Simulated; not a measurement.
# BH4OPSi: single points with varied inputs

How do the results and run time of BH4OPSi respond when the settings are drawn wide?

Method: the settings change from run to run; program: unnamed code, Gaussian basis.

## (1) The relaxed structure

An earlier PBE0-D4 in a triple-zeta def2 set relaxation fixed the geometry.

8 atoms, charge 0, spin multiplicity 1.

Atoms are counted from 1 here; the program's logs count them from 0.

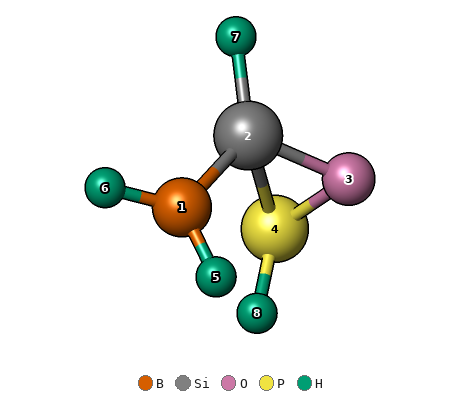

The geometry (boron orange, silicon grey, oxygen pink, phosphorus yellow, hydrogen teal); atoms are numbered from 1 in the order of the file.

Geometry (Å):

```xyz
8

B    -0.6571    1.2011   -0.3008
Si    0.9075    0.0521   -0.1593
O     1.0309   -0.9150    1.2175
P     0.1521   -1.9695    0.2098
H    -1.4345    1.2195    0.6045
H    -0.9082    1.7772   -1.3164
H     2.1801    0.1700   -0.9057
H    -1.1787   -1.5926    0.5947
```

## (2) LC-wPBE/def2-TZVP

Set apart from the defaults: multiplicity 3, the search for lower states set to off.

File in.yaml:

```yaml
crystal:
  periodic: [false, false, false]
  atoms:
    - {symbol: B, position_ang: [-0.657061, 1.201100, -0.300797]}
    - {symbol: Si, position_ang: [0.907459, 0.052120, -0.159327]}
    - {symbol: O, position_ang: [1.030862, -0.914972, 1.217456]}
    - {symbol: P, position_ang: [0.152072, -1.969453, 0.209833]}
    - {symbol: H, position_ang: [-1.434486, 1.219544, 0.604505]}
    - {symbol: H, position_ang: [-0.908176, 1.777201, -1.316425]}
    - {symbol: H, position_ang: [2.180128, 0.169955, -0.905703]}
    - {symbol: H, position_ang: [-1.178696, -1.592594, 0.594658]}
basis:
  gaussian: {orbitals: def2-TZVP}
magnetization: {spin_polarized: true, initial_magnetization: 2}
hamiltonian: {xc: {name: LC-wPBE}}
scf: {lower_state_search: off}
```

Launch:

```bash
dft run in.yaml --threads 2 --pin off --events-out ev --progress --plain --max-ram 4352MiB
```

The program printed:

```text
Functional definition: LC-wPBE
  name "LC-wPBE"
  cite "Vydrov & Scuseria, J. Chem. Phys. 125, 234109 (2006) doi:10.1063/1.2409292"
  cite "Heyd & Scuseria, J. Chem. Phys. 120, 7274 (2004) doi:10.1063/1.1668634"
  cite "Ernzerhof & Perdew, J. Chem. Phys. 109, 3313 (1998) doi:10.1063/1.476928"
  cite "Perdew, Burke & Ernzerhof, Phys. Rev. Lett. 77, 3865 (1996) doi:10.1103/PhysRevLett.77.3865"
  parent pbe
  parameter omega = 0.4/bohr
  exchange = pbe_x_sr(omega) + exact_x_lr(omega)
  correlation = pbe_c
these checks for a lower state are left out or cut short: stability, starts, cluster_reference, orbital_swaps, neighbouring_geometries, increment
1018 factors; their error is unknown
360 factors; integrals over basis functions are off by at most 2.0e-5 eV
mean field evaluation 1: about -19940.5536 eV, gradient 3.5e1 eV
mean field evaluation 2: about -19937.9562 eV, gradient 4.8e1 eV
mean field evaluation 4: about -19945.8091 eV, gradient 1.7e0 eV
mean field evaluation 8: about -19945.8667 eV, gradient 2.3e-1 eV
mean field evaluation 16: about -19945.8577 eV, gradient 7.9e-3 eV
mean field -19945.85773603 eV, -732.9967520113 hartree, gradient 2.8e-6 eV, S^2 2.017328; 0 other end points of the search recorded, 0 dependent functions left out
reference -19945.85773604 eV, -732.9967520116 hartree; 24, 22 occupied and 136, 138 virtual orbitals, 1018 factors
Total energy: -19945.85773604 eV, -732.9967520116 hartree
Checks for a lower state left out: stability, starts, cluster_reference, orbital_swaps, neighbouring_geometries, increment
```

Run time: 3.1 s. Hardware: 2 threads of Arm Neoverse V2, shared host.

⟨S²⟩ 2.017.

## (3) wB97X/def2-TZVPP

Edit in.yaml of step 2 so:

```diff
@@ -12,5 +12,4 @@
 basis:
-  gaussian: {orbitals: def2-TZVP}
-magnetization: {spin_polarized: true, initial_magnetization: 2}
-hamiltonian: {xc: {name: LC-wPBE}}
-scf: {lower_state_search: off}
+  gaussian: {orbitals: def2-TZVPP}
+hamiltonian: {xc: {name: wB97X}}
+output: {forces: true}
```

The command is unchanged.

The program printed:

```text
Functional definition: wB97X
  name "wB97X"
  cite "Chai & Head-Gordon, J. Chem. Phys. 128, 084106 (2008) doi:10.1063/1.2834918"
  cite "Becke, J. Chem. Phys. 107, 8554 (1997) doi:10.1063/1.475007"
  parameter omega = 0.3/bohr
  parameter cx = 0.157706
  parameter cx1 = 0.726479
  parameter cx2 = 1.04760
  parameter cx3 = -5.70635
  parameter cx4 = 13.2794
  parameter css1 = -4.33879
  parameter css2 = 18.2308
  parameter css3 = -31.7430
  parameter css4 = 17.2901
  parameter cos1 = 2.37031
  parameter cos2 = -11.3995
  parameter cos3 = 6.58405
  parameter cos4 = -3.78132
  # The coefficients of nought are those of the uniform gas.
  exchange = spin_sum(e_x_unif_sr(omega)*poly(b97_u_x, 1 - cx, cx1, cx2, cx3, cx4)) + cx*exact_x_sr(omega)
      + exact_x_lr(omega)
  correlation = spin_sum(e_c_pw_same_spin*poly(b97_u_same, 1, css1, css2, css3, css4))
      + integral(e_c_pw_opposite_spin*poly(b97_u_opposite, 1, cos1, cos2, cos3, cos4))
1134 factors; their error is unknown
254 factors; integrals over basis functions are off by at most 1.2e-5 eV
mean field evaluation 1: about -19950.4712 eV, gradient 4.8e1 eV
mean field evaluation 2: about -19947.0391 eV, gradient 6.7e1 eV
mean field evaluation 4: about -19954.6308 eV, gradient 1.4e0 eV
mean field evaluation 8: about -19954.6420 eV, gradient 7.1e-2 eV
mean field evaluation 16: about -19954.6399 eV, gradient 1.2e-4 eV
mean field -19954.63991027 eV, -733.3194909615 hartree, gradient 6.9e-5 eV, S^2 0.000000; 0 other end points of the search recorded, 0 dependent functions left out
the calculation of the forces begins
reference -19954.63987421 eV, -733.3194896365 hartree; 23, 23 occupied and 179, 179 virtual orbitals, 1134 factors
Total energy: -19954.63987421 eV, -733.3194896365 hartree
Atom 0 at    -0.657061     1.201100    -0.300797 Å, force    -0.111610     0.184041     0.005622 eV/Å
Atom 1 at     0.907459     0.052120    -0.159327 Å, force     0.086092    -0.570326     0.011067 eV/Å
Atom 2 at     1.030862    -0.914972     1.217456 Å, force     0.051368     0.147988     0.056630 eV/Å
Atom 3 at     0.152072    -1.969453     0.209833 Å, force    -0.069225     0.213209    -0.086211 eV/Å
Atom 4 at    -1.434486     1.219544     0.604505 Å, force     0.023025     0.016667    -0.042226 eV/Å
Atom 5 at    -0.908176     1.777201    -1.316425 Å, force    -0.016928    -0.023557     0.036520 eV/Å
Atom 6 at     2.180128     0.169955    -0.905703 Å, force    -0.095606     0.066569     0.063289 eV/Å
Atom 7 at    -1.178696    -1.592594     0.594658 Å, force     0.132882    -0.034592    -0.044691 eV/Å
Dipole moment:    -0.076009     0.284221    -0.234036 e Å
```

Wall time 9.5 s (2 threads of Arm Neoverse V2, shared host); peak memory 0.56 GiB.

Largest force 0.577 eV/Å, dipole 1.81 D.

## (4) HSE06/6-31G

Options: atoms shaken by 0.03 Å, density fitting with def2-universal-jkfit, finite nuclei, the search for lower states set to off.

File in.yaml:

```yaml
crystal:
  periodic: [false, false, false]
  atoms:
    - {symbol: B, position_ang: [-0.704405, 1.208240, -0.303100]}
    - {symbol: Si, position_ang: [0.927615, 0.074887, -0.155749]}
    - {symbol: O, position_ang: [0.992270, -0.920115, 1.167582]}
    - {symbol: P, position_ang: [0.168135, -1.929804, 0.190690]}
    - {symbol: H, position_ang: [-1.453742, 1.263771, 0.612888]}
    - {symbol: H, position_ang: [-0.909077, 1.774538, -1.342510]}
    - {symbol: H, position_ang: [2.203877, 0.164515, -0.983604]}
    - {symbol: H, position_ang: [-1.165012, -1.631615, 0.628594]}
basis:
  gaussian: {orbitals: 6-31G, fitting: {mean_field: def2-universal-jkfit}, nuclear_model: gaussian}
hamiltonian: {xc: {name: HSE06}}
scf: {lower_state_search: off}
output: {forces: true}
```

Launched as before.

The program printed:

```text
Functional definition: HSE06
  name "HSE06"
  cite "Heyd, Scuseria & Ernzerhof, J. Chem. Phys. 118, 8207 (2003) doi:10.1063/1.1564060"
  cite "Krukau, Vydrov, Izmaylov & Scuseria, J. Chem. Phys. 125, 224106 (2006) doi:10.1063/1.2404663"
  cite "Heyd & Scuseria, J. Chem. Phys. 120, 7274 (2004) doi:10.1063/1.1668634"
  cite "Ernzerhof & Perdew, J. Chem. Phys. 109, 3313 (1998) doi:10.1063/1.476928"
  cite "Perdew, Burke & Ernzerhof, Phys. Rev. Lett. 77, 3865 (1996) doi:10.1103/PhysRevLett.77.3865"
  parent pbe
  parameter a = 0.25
  parameter omega = 0.11/bohr
  # The whole range is PBE's own exchange, as in plane waves. The composition of these papers is wPBEh.
  exchange = pbe_x - a*pbe_x_sr(omega) + a*exact_x_sr(omega)
  correlation = pbe_c
these checks for a lower state are left out or cut short: stability, starts, cluster_reference, orbital_swaps, neighbouring_geometries, increment
480 factors; integrals over basis functions are off by at most 8.3e-2 eV
480 factors; integrals over basis functions are off by at most 1.8e-7 eV
mean field evaluation 1: about -19934.1096 eV, gradient 4.6e1 eV
mean field evaluation 2: about -19913.4025 eV, gradient 1.1e2 eV
mean field evaluation 4: about -19937.9810 eV, gradient 8.1e0 eV
mean field evaluation 8: about -19938.2578 eV, gradient 6.4e-2 eV
mean field evaluation 16: about -19938.2578 eV, gradient 1.7e-6 eV
mean field -19938.25783309 eV, -732.7174607295 hartree, gradient 1.7e-6 eV, S^2 0.000000; 0 other end points of the search recorded, 0 dependent functions left out
the calculation of the forces begins
reference -19938.25786752 eV, -732.7174619948 hartree; 23, 23 occupied and 29, 29 virtual orbitals, 480 factors
Total energy: -19938.25786752 eV, -732.7174619948 hartree
Atom 0 at    -0.704405     1.208240    -0.303100 Å, force     0.691171    -0.044718    -0.274357 eV/Å
Atom 1 at     0.927615     0.074887    -0.155749 Å, force     0.276444     4.441616    -3.815694 eV/Å
Atom 2 at     0.992270    -0.920115     1.167582 Å, force     3.394240     1.331914     6.720990 eV/Å
Atom 3 at     0.168135    -1.929804     0.190690 Å, force    -3.076646    -5.641778    -3.376161 eV/Å
Atom 4 at    -1.453742     1.263771     0.612888 Å, force    -0.192588    -0.052244     0.118561 eV/Å
Atom 5 at    -0.909077     1.774538    -1.342510 Å, force    -0.059136    -0.071879     0.168947 eV/Å
Atom 6 at     2.203877     0.164515    -0.983604 Å, force    -0.369627    -0.082719     0.337049 eV/Å
Atom 7 at    -1.165012    -1.631615     0.628594 Å, force    -0.663857     0.119808     0.120665 eV/Å
Dipole moment:    -0.157323     0.263242    -0.322096 e Å
Checks for a lower state left out: stability, starts, cluster_reference, orbital_swaps, neighbouring_geometries, increment
```

Wall time 0.65 s (2 threads of Arm Neoverse V2, shared host).

Largest force 7.646 eV/Å, dipole 2.14 D.

## (5) PBE0-DH/aug-pcseg-2

This run has charge -1, multiplicity 2, high accuracy.

File in.yaml:

```yaml
crystal:
  periodic: [false, false, false]
  atoms:
    - {symbol: B, position_ang: [-0.657061, 1.201100, -0.300797]}
    - {symbol: Si, position_ang: [0.907459, 0.052120, -0.159327]}
    - {symbol: O, position_ang: [1.030862, -0.914972, 1.217456]}
    - {symbol: P, position_ang: [0.152072, -1.969453, 0.209833]}
    - {symbol: H, position_ang: [-1.434486, 1.219544, 0.604505]}
    - {symbol: H, position_ang: [-0.908176, 1.777201, -1.316425]}
    - {symbol: H, position_ang: [2.180128, 0.169955, -0.905703]}
    - {symbol: H, position_ang: [-1.178696, -1.592594, 0.594658]}
basis:
  gaussian: {orbitals: aug-pcseg-2}
total_charge: -1
magnetization: {spin_polarized: true, initial_magnetization: 1}
hamiltonian: {xc: {name: PBE0-DH}}
accuracy: high
```

Launched as before.

The program printed:

```text
Functional definition: PBE0-DH
  name "PBE0-DH"
  cite "Brémond & Adamo, J. Chem. Phys. 135, 024106 (2011) doi:10.1063/1.3604569"
  cite "Perdew, Burke & Ernzerhof, Phys. Rev. Lett. 77, 3865 (1996) doi:10.1103/PhysRevLett.77.3865"
  parameter a = 1/2
  parameter c = 1/8
  exchange = (1 - a)*pbe_x + a*exact_x
  correlation = (1 - c)*pbe_c + c*(mp2_os + mp2_ss)
4411 factors; integrals over basis functions are off by at most 3.6e-9 eV
mean field evaluation 1: about -19938.7834 eV, gradient 2.4e1 eV
mean field evaluation 2: about -19938.8894 eV, gradient 2.4e1 eV
mean field evaluation 4: about -19942.9392 eV, gradient 2.9e0 eV
mean field evaluation 8: about -19943.0576 eV, gradient 4.2e-1 eV
mean field evaluation 16: about -19943.0640 eV, gradient 4.0e-3 eV
mean field evaluation 32: about -19943.0640 eV, gradient 1.2e-6 eV
mean field -19943.06402856 eV, -732.8940851553 hartree, gradient 2.0e-8 eV, S^2 0.762609; 2 other end points of the search recorded, 0 dependent functions left out
12 core orbitals not correlated: weight in the atoms' cores, before any rotation towards them, 1.000 or more for the frozen orbitals, at most 0.000 for the correlated occupied ones
reference -19943.06403198 eV, -732.8940852811 hartree; 12, 11 occupied and 260, 261 virtual orbitals, 4411 factors
second order -21.26629491 eV of doubles, -0.00000000 eV of singles
Total energy: -19945.72231885 eV, -732.9917755215 hartree
```

Run time: 73 s. Hardware: 2 threads of Arm Neoverse V2, shared host; peak memory 2.7 GiB.

⟨S²⟩ 0.763.

## (6) B2GP-PLYP/def2-TZVPD

Edit in.yaml of step 5 so:

```diff
@@ -12,6 +12,3 @@
 basis:
-  gaussian: {orbitals: aug-pcseg-2}
-total_charge: -1
-magnetization: {spin_polarized: true, initial_magnetization: 1}
-hamiltonian: {xc: {name: PBE0-DH}}
-accuracy: high
+  gaussian: {orbitals: def2-TZVPD}
+hamiltonian: {xc: {name: B2GP-PLYP}}
```

Launched as before.

The program printed:

```text
Functional definition: B2GP-PLYP
  name "B2GP-PLYP"
  cite "Karton, Tarnopolsky, Lamère, Schatz & Martin, J. Phys. Chem. A 112, 12868 (2008) doi:10.1021/jp801805p"
  cite "Becke, Phys. Rev. A 38, 3098 (1988) doi:10.1103/PhysRevA.38.3098"
  cite "Lee, Yang & Parr, Phys. Rev. B 37, 785 (1988) doi:10.1103/PhysRevB.37.785"
  parameter a = 0.65
  parameter c = 0.36
  exchange = (1 - a)*b88_x + a*exact_x
  correlation = (1 - c)*lyp_c + c*(mp2_os + mp2_ss)
1306 factors; integrals over basis functions are off by at most 7.8e-4 eV
mean field evaluation 1: about -19933.1647 eV, gradient 4.3e1 eV
mean field evaluation 2: about -19933.4607 eV, gradient 4.4e1 eV
mean field evaluation 4: about -19937.1384 eV, gradient 4.6e0 eV
mean field evaluation 8: about -19937.2173 eV, gradient 4.7e-1 eV
mean field evaluation 16: about -19937.2184 eV, gradient 1.0e-3 eV
mean field -19937.21837612 eV, -732.6792613903 hartree, gradient 8.4e-6 eV, S^2 0.000000; 0 other end points of the search recorded, 0 dependent functions left out
12 core orbitals not correlated: weight in the atoms' cores, before any rotation towards them, 1.000 or more for the frozen orbitals, at most 0.000 for the correlated occupied ones
reference -19937.21850968 eV, -732.6792662987 hartree; 11, 11 occupied and 176, 176 virtual orbitals, 1306 factors
second order -18.88253507 eV of doubles, -0.00000000 eV of singles
Total energy: -19944.01622231 eV, -732.9290776300 hartree
```

It took 6.5 s on 2 threads of Arm Neoverse V2, shared host; peak memory 0.49 GiB.

## (7) B2GP-PLYP/aug-cc-pVTZ

Options: density fitting with def2-universal-jkfit, the search for lower states set to light.

Edit in.yaml of step 6 so:

```diff
@@ -12,3 +12,5 @@
 basis:
-  gaussian: {orbitals: def2-TZVPD}
+  gaussian: {orbitals: aug-cc-pVTZ, fitting: {mean_field: def2-universal-jkfit}}
 hamiltonian: {xc: {name: B2GP-PLYP}}
+scf: {lower_state_search: light}
+output: {forces: true}
```

Same command.

The program printed:

```text
Functional definition: B2GP-PLYP
  name "B2GP-PLYP"
  cite "Karton, Tarnopolsky, Lamère, Schatz & Martin, J. Phys. Chem. A 112, 12868 (2008) doi:10.1021/jp801805p"
  cite "Becke, Phys. Rev. A 38, 3098 (1988) doi:10.1103/PhysRevA.38.3098"
  cite "Lee, Yang & Parr, Phys. Rev. B 37, 785 (1988) doi:10.1103/PhysRevB.37.785"
  parameter a = 0.65
  parameter c = 0.36
  exchange = (1 - a)*b88_x + a*exact_x
  correlation = (1 - c)*lyp_c + c*(mp2_os + mp2_ss)
480 factors; integrals over basis functions are off by at most 1.1e0 eV
mean field evaluation 1: about -19933.1923 eV, gradient 4.4e1 eV
mean field evaluation 2: about -19933.1925 eV, gradient 4.4e1 eV
mean field evaluation 4: about -19937.1804 eV, gradient 5.2e0 eV
mean field evaluation 8: about -19937.2636 eV, gradient 5.2e-2 eV
mean field evaluation 16: about -19937.2635 eV, gradient 5.1e-5 eV
mean field -19937.26353664 eV, -732.6809210089 hartree, gradient 6.3e-6 eV, S^2 0.000000; 0 other end points of the search recorded, 0 dependent functions left out
12 core orbitals not correlated: weight in the atoms' cores, before any rotation towards them, 1.000 or more for the frozen orbitals, at most 0.000 for the correlated occupied ones
reference -19937.26367839 eV, -732.6809262183 hartree; 11, 11 occupied and 261, 261 virtual orbitals, 480 factors
second order -19.54790884 eV of doubles, -0.00000000 eV of singles
the calculation of the forces begins
Total energy: -19944.30092557 eV, -732.9395402822 hartree
Atom 0 at    -0.657061     1.201100    -0.300797 Å, force    -0.254911     0.204969    -0.020661 eV/Å
Atom 1 at     0.907459     0.052120    -0.159327 Å, force     0.275312     0.242978    -0.333545 eV/Å
Atom 2 at     1.030862    -0.914972     1.217456 Å, force     0.224431     0.117039     0.458218 eV/Å
Atom 3 at     0.152072    -1.969453     0.209833 Å, force    -0.401957    -0.444491    -0.151994 eV/Å
Atom 4 at    -1.434486     1.219544     0.604505 Å, force     0.126234     0.000831    -0.153666 eV/Å
Atom 5 at    -0.908176     1.777201    -1.316425 Å, force     0.038156    -0.088144     0.168073 eV/Å
Atom 6 at     2.180128     0.169955    -0.905703 Å, force    -0.132800     0.010982     0.075727 eV/Å
Atom 7 at    -1.178696    -1.592594     0.594658 Å, force     0.125534    -0.044163    -0.042151 eV/Å
Dipole moment:    -0.055463     0.220110    -0.215538 e Å
```

Run time: 18 s. Hardware: 2 threads of Arm Neoverse V2, shared host; peak memory 0.7 GiB.

Largest force 0.618 eV/Å, dipole 1.50 D.

## (8) PBE0-DH/x2c-TZVPPall

Set apart from the defaults: charge +1, multiplicity 2.

Edit in.yaml of step 7 so:

```diff
@@ -12,5 +12,5 @@
 basis:
-  gaussian: {orbitals: aug-cc-pVTZ, fitting: {mean_field: def2-universal-jkfit}}
-hamiltonian: {xc: {name: B2GP-PLYP}}
-scf: {lower_state_search: light}
-output: {forces: true}
+  gaussian: {orbitals: x2c-TZVPPall}
+total_charge: 1
+magnetization: {spin_polarized: true, initial_magnetization: 1}
+hamiltonian: {xc: {name: PBE0-DH}}
```

The command is unchanged.

The program printed:

```text
Functional definition: PBE0-DH
  name "PBE0-DH"
  cite "Brémond & Adamo, J. Chem. Phys. 135, 024106 (2011) doi:10.1063/1.3604569"
  cite "Perdew, Burke & Ernzerhof, Phys. Rev. Lett. 77, 3865 (1996) doi:10.1103/PhysRevLett.77.3865"
  parameter a = 1/2
  parameter c = 1/8
  exchange = (1 - a)*pbe_x + a*exact_x
  correlation = (1 - c)*pbe_c + c*(mp2_os + mp2_ss)
1186 factors; integrals over basis functions are off by at most 1.0e-3 eV
mean field evaluation 1: about -19962.8055 eV, gradient 5.2e1 eV
mean field evaluation 2: about -19963.0619 eV, gradient 5.2e1 eV
mean field evaluation 4: about -19972.6155 eV, gradient 1.1e1 eV
mean field evaluation 8: about -19973.3385 eV, gradient 9.7e-1 eV
mean field evaluation 16: about -19973.3789 eV, gradient 3.0e-2 eV
mean field evaluation 32: about -19973.3790 eV, gradient 3.7e-5 eV
mean field -19973.37900279 eV, -734.0081399098 hartree, gradient 6.8e-6 eV, S^2 0.776654; 3 other end points of the search recorded, 0 dependent functions left out
12 core orbitals not correlated: weight in the atoms' cores, before any rotation towards them, 1.000 or more for the frozen orbitals, at most 0.000 for the correlated occupied ones
reference -19973.37902468 eV, -734.0081407145 hartree; 11, 10 occupied and 179, 180 virtual orbitals, 1186 factors
second order -19.26051960 eV of doubles, -0.00000000 eV of singles
Total energy: -19975.78658963 eV, -734.0966170945 hartree
Relativity: scalar
```

Wall time 13 s (2 threads of Arm Neoverse V2, shared host); peak memory 0.57 GiB.

⟨S²⟩ 0.777.

(Part 1 of 2 ends here.)
